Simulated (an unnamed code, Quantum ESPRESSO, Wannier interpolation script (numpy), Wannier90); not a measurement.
# Au in the unnamed code and in Quantum ESPRESSO with Wannier90, part 2 of 2

The same cell of Au goes through two programs. Which numbers are robust?

unnamed code, and Quantum ESPRESSO with Wannier90; PBEsol, plane waves, spinors with spin–orbit coupling; Wannier interpolation.

So far. Step 4 (Sums over the zone): On the meshes from coarse to fine the spin Hall component z:xy at 300 K reads 380, 379 and 379 (hbar/e) S/cm. The last step changes it by under 1 %, so at the Fermi energy the sum has settled for this model. Step 5 (Self-consistent run, Quantum ESPRESSO): The run, held to time reversal, converged; its Fermi energy lies at 20.70 eV on this program's zero.

The database entry behind the starting cell differs from later determinations by our own check (0.1 to 0.3 % short, probably kX units), so it need not match the best structure at ambient conditions.

## 9. Interpolation on dense meshes

Level of this step: Wannier interpolation of PBEsol plane-wave DFT on spinors with spin-orbit coupling, PseudoDojo norm-conserving fully relativistic potentials; rigid bands, intrinsic parts (Wannier interpolation script (numpy)).

The same sums are made on Wannier90's model.

A script takes Wannier90's subspace and gauge as they are, with no iterations of its own, and reads the exact spin matrices. Pairs of states closer than 0.02 eV are damped in the spin and orbital sums (the key broadening serves the optics alone). Meshes are rounded to multiples of the Wannier mesh, and the results are averaged over the point group, which imposes its zeros and equalities. 

Contents of berry.in:

```
seed = w
model = wannier90
reduce_mesh = true
fermi_energy = 20.70484
temperature = 300
threads = 4
electrons = 11
meshes = 42 42 42  90 90 90  132 132 132
outer_window = 10.58 57.84
frozen_window = 10.58 23.7
broadening = 0.05
```

Launch:

```sh
python berry.py berry.in
```

What it wrote:

```text
Wannier interpolation of Berry-phase quantities

 bands 38, functions 18, k-points 216 (6 6 6), neighbours 8
 states in the outer window: 32 to 36; frozen: 10 to 12
 subspace: Omega_I = 14.0070 A^2 [...]; least singular value of the projections 1.68e-01; [...]; share on the trial orbitals 0.9959
 total spread 24.1810 A^2
   n      centre (A)                     spread (A^2)
   1    0.0000    0.0000    0.0000     1.8630
   2    0.0000    0.0000    0.0000     1.8630
   3    0.0000    0.0000    0.0000     2.0962
   4    0.0000    0.0000    0.0000     2.0962
   5    0.0000    0.0000    0.0000     2.0962
   6    0.0000    0.0000    0.0000     2.0962
[...]
sums are averaged over 96 operations of the point group (48 with time reversal)
 Fermi level of the model for 11 electrons at 300 K: 20.9038 eV (+199 meV from the typed one)
 model ready after 3 s

 anomalous Hall conductivity at the Fermi level (S/cm)
   mesh            T = 0: yz          zx          xy    |  T: yz          zx          xy       seconds   points summed
   42   42   42          0.0         0.0         0.0  |         0.0         0.0         0.0       8.8     74088
   90   90   90          0.0         0.0         0.0  |         0.0         0.0         0.0       3.2     25920
  132  132  132          0.0         0.0         0.0  |         0.0         0.0         0.0       8.3     70848
 mesh 42 42 42: spin Hall z:xy x:yz y:zx     373.2     373.2     373.2; orbital    -803.4    -803.4    -803.4; Nernst   0.000   0.000   0.000
 mesh 90 90 90: spin Hall z:xy x:yz y:zx     373.0     373.0     373.0; orbital    -803.1    -803.1    -803.1; Nernst   0.000   0.000   0.000
 mesh 132 132 132: spin Hall z:xy x:yz y:zx     372.9     372.9     372.9; orbital    -803.2    -803.2    -803.2; Nernst   0.000   0.000   0.000
 largest part removed by the averaging on the shifted mesh 42 42 42 (noise of model and mesh): ahc 0, shc 0, ohc 1

 at the Fermi level, T = 300 K: states below 11.000, density of states 0.299 /eV a cell
[...]
plasma energies xx yy zz (eV):    8.682    8.682    8.682
[...]
spin Hall conductivity ((hbar/e) S/cm); rows current, columns field
   x         0.0        0.0        0.0
             0.0        0.0      372.9
             0.0     -372.9        0.0
   y         0.0        0.0     -372.9
             0.0        0.0        0.0
           372.9        0.0        0.0
   z         0.0      372.9        0.0
          -372.9        0.0        0.0
             0.0        0.0        0.0
 orbital (atom-centred) Hall conductivity ((hbar/e) S/cm); rows current, columns field
   x         0.0        0.0        0.0
             0.0        0.0     -803.2
             0.0      803.2        0.0
   y         0.0        0.0      803.2
             0.0        0.0        0.0
          -803.2        0.0        0.0
   z         0.0     -803.2        0.0
           803.2        0.0        0.0
             0.0        0.0        0.0
[...]
done after 23 s
```

Run time: 23 s. Hardware: 4 threads of Arm Neoverse V2, shared host; peak memory 0.26 GiB; 88 s of CPU time.

Counting electrons on the dense mesh moves the Fermi energy by +199 meV from the typed one; the mesh and smearing of the self-consistent run and the miss of the model all enter. All sums of the script use the moved value.

The model follows the run's bands within 1.5 eV of the Fermi energy to 15 meV r.m.s. and 45 meV at worst, inside the 50 and 400 meV that were set as limits.

On the meshes from coarse to fine the spin Hall component z:xy at 300 K reads 373, 373 and 373 (hbar/e) S/cm. The last step changes it by under 1 %, so at the Fermi energy the sum has settled for this model.

## 10. Side by side

Potentials: PAW in the unnamed code, norm-conserving in Quantum ESPRESSO. Cutoffs 420 and 884.4 eV, self-consistent meshes 9×9×9 and 9×9×9, smearing 0.05 and 0.05 eV.

| quantity | unnamed code | Quantum ESPRESSO |
| --- | --- | --- |
| spin Hall conductivity ((hbar/e) S/cm) | 379 | 373 |
| miss along the path near the Fermi energy, r.m.s. (eV) | 0.02375 | 0.0154 |

The runs together, line z:xy. The spin Hall conductivity, z:xy by shift of the Fermi energy, zero at the neutral filling; values in (hbar/e) S/cm:

| shift of the Fermi energy (eV) | unnamed code | Quantum ESPRESSO |
| --- | --- | --- |
| -1.50 | 1352 | 1329 |
| -1.25 | 963 | 946 |
| -1.00 | 745 | 733 |
| -0.75 | 610 | 600 |
| -0.50 | 511 | 502 |
| -0.25 | 436 | 429 |
| 0.00 | 379 | 373 |
| 0.25 | 335 | 330 |
| 0.50 | 301 | 296 |
| 0.75 | 274 | 270 |
| 1.00 | 253 | 250 |
| 1.25 | 237 | 234 |
| 1.50 | 227 | 224 |

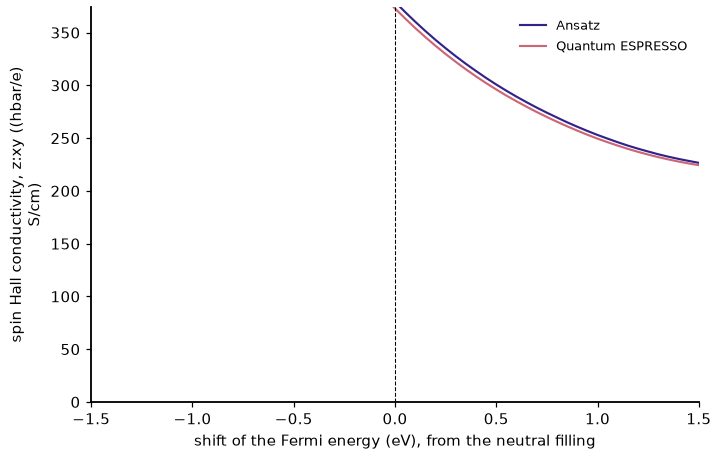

Spin Hall conductivity, z:xy, plotted against shift of the Fermi energy.

## 11. A check by hand

The volume an atom is 16.85 Å³, and its cube root, d = 2.56 Å, serves as a length scale. One conductance quantum over that length gives (e²/h)/d = 3.874×10⁻⁵ S / 2.56×10⁻⁸ cm = 1513 S/cm. The computed 373 (ħ/e) × S/cm is 0.25 of that. For a sample with a resistivity of 50 μΩ cm (σ = 2×10⁴ S/cm, a value assumed for the example) the spin Hall angle, θ = (2e/ħ) σ_s/σ, would be 2 × 373/20000 = 3.7 %; authors who leave out the factor 2 quote half of that.

## 12. Results

```json
{
 "spin Hall conductivity, the unnamed code": "379 (hbar/e) S/cm",
 "spin Hall conductivity, Quantum ESPRESSO": "373 (hbar/e) S/cm"
}
```

What this shows: The spin Hall conductivities, 379 and 373, differ by 1.6 % of the larger. Along the transition series the intrinsic spin Hall conductivity tends to be negative up to about seven s and d electrons an atom and positive beyond, following the sign of L·S. This crystal has 11, and its sign follows the trend. Over the scan the two curves (z:xy) lie furthest apart at a shift of -1.50 eV (1352 against 1329), which is 1.7 % of the larger curve's peak. Both models are summed by one script on like meshes, so this tests the states and the Wannier functions, not the sum. The spin operators differ too: projected for the unnamed code, exact for Quantum ESPRESSO. postw90, at 0 K, on coarse meshes and at the typed Fermi energy (-199 meV from the one used above), gives a spin Hall component z:xy of 328 on 30×30×30; sums at 0 K on such meshes scatter, so these are rough checks. The orbital Hall values in the logs, -956 and -803, use the same shells but different trial orbitals. Only the intrinsic part is computed; wherever there are carriers, scattering adds side-jump and skew parts of either sign.

[Logs and program files are shortened in this print: banners, set-up blocks, solver, clock and traceback lines can be left out without a mark of their own.]

[Logs are printed without paths, hosts, clocks, repeated set-up lines and the standing remarks that a program may print on its own settings, such as how far it seeks lower states.]

[Hosts, paths, dates, database ids (printed as entryN), source tags and the programs' standing remarks are cut or masked in the printed files.]

[Where a cell is said to come from a database of computed structures, the database is the Materials Project.]

[Lattice constants of own cells that a recipe calls measured were typed without a cited source.]

[This study's Quantum ESPRESSO runs used version 7.5.]
